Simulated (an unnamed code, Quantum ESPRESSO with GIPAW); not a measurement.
# Second-order quadrupolar lines: ¹⁷O in NbPO₅

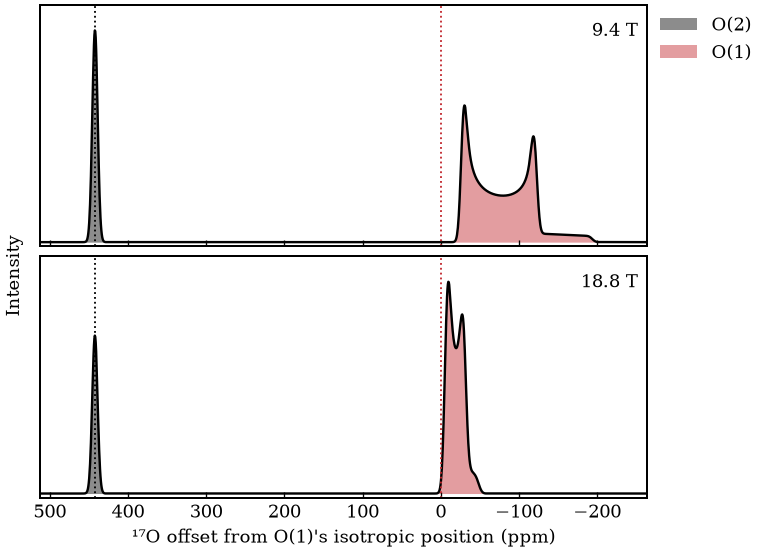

NbPO₅ in the tetragonal space group P4/nmm. Shieldings were computed by the GIPAW method with PBEsol in Quantum ESPRESSO, after the atoms had been relaxed in the given cell. The field gradients at the nuclei come from a PBEsol calculation by the unnamed code on the same atoms. ¹⁷O has spin 5/2. Drawn is its central transition under fast spinning, to second order in the quadrupolar coupling, with 8.0 ppm of broadening; dotted lines mark the isotropic shifts.

| site | neighbours | atoms in the computed cell | offset (ppm) | C_Q (MHz) | η |
| --- | --- | --- | --- | --- | --- |
| O(2) | one Nb at 1.77 Å | 2 | 442.4 | 0.24 | 0.00 |
| O(1) | one P and one Nb at 1.54 to 1.97 Å | 8 | 0.0 | 6.17 | 0.00 |

The steps and horns of the line aren't separate sites; they belong to crystallites turned differently against the field. The second-order effect pulls the line to the right of its isotropic position, the centre of gravity of O(1) by 77.5 ppm at 9.4 T and by 19.4 ppm at 18.8 T. In ppm it falls with the square of the field, so the line also narrows by the same factor, 4.0. O(1) has the larger coupling and therefore the broader line of the two.

Measured cost of this study's runs, whether or not they are used above (PBEsol, NbPO5, 14 atoms, k-mesh 4×4×6), on shared hosts:

| program | run | cutoff | hardware | wall time |
| --- | --- | --- | --- | --- |
| unnamed code | SCF and fields at the nuclei | 420 eV | 4 threads of Arm Neoverse V1 | 7.8 s |

Each time is that of one step. Some steps read the files of earlier runs, which need not all be listed here.

[This study's Quantum ESPRESSO runs used a patched development version (8.0dev).]
